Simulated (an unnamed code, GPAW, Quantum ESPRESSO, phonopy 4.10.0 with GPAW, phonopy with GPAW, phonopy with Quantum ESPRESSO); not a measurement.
# Be (Im-3m): bases and programs for finite displacements, part 2 of 2

Aim: the phonons of Be (Im-3m) from the forces of several programs and bases.

Quantum ESPRESSO 7.5; DFT LDA, plane waves, GBRV ultrasoft pseudopotentials (first level; the others are named where they enter).

So far, highest frequency (cm⁻¹): step 5 (force constants by phonopy, Quantum ESPRESSO LDA (own cell)) 676; step 7 (from forces to phonons, GPAW LDA) 678.

This is not the structure that Be takes at ambient pressure and room temperature (hexagonal, No. 194); it is a model or a phase of other conditions.

**10. Force constants by phonopy, GPAW LDA dzp**

Level of this step: DFT LDA, scalar-relativistic, numerical atomic orbitals (dzp), GPAW PAW setups (phonopy 4.10.0 with GPAW).

The input, phonons.py:

```python
import numpy as np
import phonopy

ph = phonopy.load('phonopy_disp.yaml', produce_fc=False, is_nac=False)
f = np.load('forces.npy')
ph.forces = f - f.mean(axis=1, keepdims=True)
ph.produce_force_constants()
ph.symmetrize_force_constants()
ph.run_mesh([3, 3, 3], is_gamma_center=True)
for q, w, x in zip(ph.mesh.qpoints, ph.mesh.weights, ph.mesh.frequencies):
    print('q', np.round(q, 4), 'weight', w, 'THz', np.round(x, 3))
ph.run_mesh([15, 15, 15], is_gamma_center=True)
ph.run_thermal_properties(temperatures=[100, 300], cutoff_frequency=0.05)
for t, F, S, C in zip(*ph.thermal_properties.thermal_properties):
    print(f'T {t:.0f} K  F {F:.3f} kJ/mol  S {S:.3f} J/K/mol  Cv {C:.3f} J/K/mol')
```

Started as:

```
python phonons.py
```

The log of the run:

```text
q [0. 0. 0.] weight 1 THz [0. 0. 0.]
q [0.3333 0.     0.    ] weight 12 THz [-2.367 17.    19.465]
q [-0.3333  0.3333  0.    ] weight 8 THz [14.714 18.595 18.595]
q [0.3333 0.3333 0.3333] weight 6 THz [18.523 18.523 20.772]
T 100 K  F 9.282 kJ/mol  S 1.298 J/K/mol  Cv 2.657 J/K/mol
T 300 K  F 8.229 kJ/mol  S 9.997 J/K/mol  Cv 14.926 J/K/mol
```

Worked out from the results:

```yaml
share_of_modes_beyond_3i_cm_minus1_on_the_dense_interpolated_mesh: 0.0086
lowest_frequency_on_the_path: -99.84 cm⁻¹
lowest_mode_on_the_q_mesh_acoustic_ones_at_the_zone_centre_apart: -78.97 cm⁻¹
```

Frequencies (cm⁻¹) at each irreducible wavevector; negative means imaginary. Frequencies by wavevector:

```csv
q (fractions),star,mode 1,mode 2,mode 3
0 0 0,1,0,0,0
0.3333 0 0,12,-78.97,567.1,649.3
-0.3333 0.3333 0,8,490.8,620.3,620.3
0.3333 0.3333 0.3333,6,617.9,617.9,692.9
```

Phonopy, no LO-TO term. Phonon branches along the path, in cm⁻¹:

```csv
point,branch 1,branch 2,branch 3
Γ,0,0,0
H,707,707,707
N,58,685,694
Γ,0,0,0
P,544,544,544
H,707,707,707
jump to P,544,544,544
N,58,685,694
```

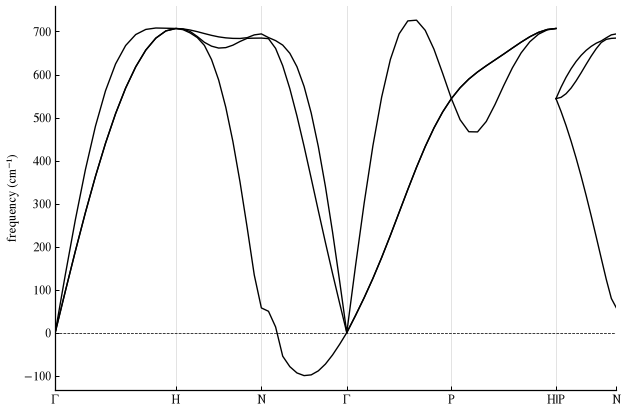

Phonon branches along the path.

The thermal lines of the log leave the imaginary modes out and are not taken as results.

The highest mode goes from 676 cm⁻¹ in the first level to 728 cm⁻¹ in the same cell. An imaginary mode of 79i cm⁻¹ appears.

**11. The two compared: Quantum ESPRESSO LDA GBRV ultrasoft 45 (own cell) and GPAW LDA dzp**

Modes are paired by rank here, not by symmetry.

Worked out from the results:

```yaml
root_mean_square_difference: 59.92 cm⁻¹
largest_difference: 140 cm⁻¹
root_mean_square_difference_on_the_path: 41.9 cm⁻¹
largest_difference_on_the_path: 142.5 cm⁻¹
```

Mode numbers are those of the first run; the acoustic modes at Γ are left out. Frequencies side by side, by row:

```
q (reciprocal lattice)  mode  Quantum ESPRESSO LDA GBRV ultrasoft 45 (own cell) (cm⁻¹)  GPAW LDA dzp (cm⁻¹)
            0.3333 0 0     1                                                     61.03               -78.97
            0.3333 0 0     2                                                       545                567.1
            0.3333 0 0     3                                                     599.5                649.3
      -0.3333 0.3333 0     1                                                     435.6                490.8
      -0.3333 0.3333 0     2                                                     591.4                620.3
      -0.3333 0.3333 0     3                                                     591.4                620.3
  0.3333 0.3333 0.3333     1                                                       611                617.9
  0.3333 0.3333 0.3333     2                                                       611                617.9
  0.3333 0.3333 0.3333     3                                                     622.6                692.9
```

Lines: Quantum ESPRESSO LDA GBRV ultrasoft 45 (own cell). The phonon branches at the labelled points (cm⁻¹):

| point | branch 1 | branch 2 | branch 3 |
| --- | --- | --- | --- |
| Γ | 0 | 0 | 0 |
| H | 676 | 676 | 676 |
| N | 86 | 647 | 652 |
| Γ | 0 | 0 | 0 |
| P | 501 | 501 | 501 |
| H | 676 | 676 | 676 |
| P | 501 | 501 | 501 |
| N | 86 | 647 | 652 |

The same for GPAW LDA dzp:

| point | branch 1 | branch 2 | branch 3 |
| --- | --- | --- | --- |
| Γ | 0 | 0 | 0 |
| H | 707 | 707 | 707 |
| N | 58 | 685 | 694 |
| Γ | 0 | 0 | 0 |
| P | 544 | 544 | 544 |
| H | 707 | 707 | 707 |
| P | 544 | 544 | 544 |
| N | 58 | 685 | 694 |

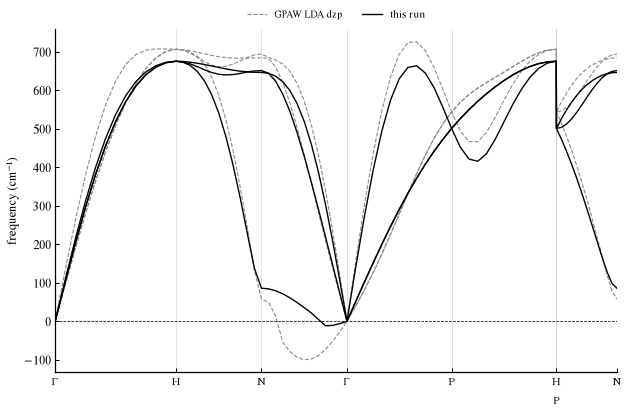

Phonon branches along the path; dashed: GPAW LDA dzp.

Differences on the mesh leave out the acoustic modes at Γ and count each listed wavevector once.

The largest difference on the solved modes is 140.0 cm⁻¹, 21 % of the first level's highest frequency, between 61 and 79i cm⁻¹ as paired by rank.

**12. The ladder**

Results are set side by side.

No LO-TO term in any row. Ladder, by row:

| level | volume (Å³/atom) | highest (cm⁻¹) | mean of the real modes (cm⁻¹) | deepest imaginary point, path included (cm⁻¹; 0: none) | zero-point energy (eV/cell) | supercell |
| --- | --- | --- | --- | --- | --- | --- |
| Quantum ESPRESSO LDA GBRV ultrasoft 45 (own cell) | 7.474 | 675.8 | 494.5 | -11.6 | – | 3x3x3 |
| GPAW LDA h 0.14 | 7.474 | 678.1 | 499.5 | 0 | 0.0929 | 3x3x3 |
| GPAW LDA dzp | 7.474 | 728 | 523.9 | -99.8 | – | 3x3x3 |

The highest mode spans 675.8 to 728.0 cm⁻¹ over the rows.

**13. What came out**

| Item | Value |
| --- | --- |
| space group after relaxation | Im-3m |
| lowest mode on the q mesh (acoustic ones at the zone centre apart) (first level) | 61.0 cm⁻¹ |
| highest frequency, Quantum ESPRESSO LDA GBRV ultrasoft 45 (own cell) | 675.8 cm⁻¹ |
| highest frequency, GPAW LDA h 0.14 | 678.1 cm⁻¹ |
| highest frequency, GPAW LDA dzp | 728 cm⁻¹ |

**Reading.** In the first level's cell, GPAW LDA h 0.14 misses Quantum ESPRESSO LDA GBRV ultrasoft 45 by 1.3 %, and GPAW LDA dzp, the farthest, misses it by 8.9 % of its highest frequency (root mean square). With Quantum ESPRESSO LDA, Be is stable on the wavevectors solved, and its spectrum reaches 676 cm⁻¹. GPAW LDA h 0.14 and GPAW LDA dzp stand 9.4 % apart by the same measure. Imaginary modes count as negative numbers here; near zero a small change of the force constants moves a frequency far, so these shares overstate differences in soft modes and another measure could rank the levels otherwise. Where modes are paired by rank, a crossing of modes can hide larger changes than these shares show. These are harmonic frequencies at zero temperature: anharmonic shifts and linewidths and thermal expansion are left out. In a metal the frequencies hang on the k mesh and the smearing, most of all near Kohn anomalies. The unnamed code's run uses PAW files made for PBE under another functional. The q mesh stands for a supercell only 6.4 Å across, so branches between the solved wavevectors are rough. The structure comes from a database and need not be the phase that is stable at ambient conditions. The electrons are smeared by 0.1 eV in the forces, which acts like an electron temperature; in a metal or semimetal, modes can move by several per cent with it and with the k mesh.

Wall times in the study that this comes from, which may hold more runs than are used here (LDA, Be), on shared hosts:

| program | run | atoms | k-mesh | cutoff | basis | supercell | hardware | wall time |
| --- | --- | --- | --- | --- | --- | --- | --- | --- |
| unnamed code | SCF | 1 | 10×10×10 | 420 eV | – | – | 4 threads of Arm Neoverse V1 | 0.22 s |

[Host names and launcher messages were left out of these logs when they were recorded.]

[Logs are printed without paths, hosts, clocks, repeated set-up lines and the standing remarks that a program may print on its own settings, such as how far it seeks lower states.]

[Hosts, paths, dates, database ids (printed as entryN), source tags and the programs' standing remarks are cut or masked in the printed files.]
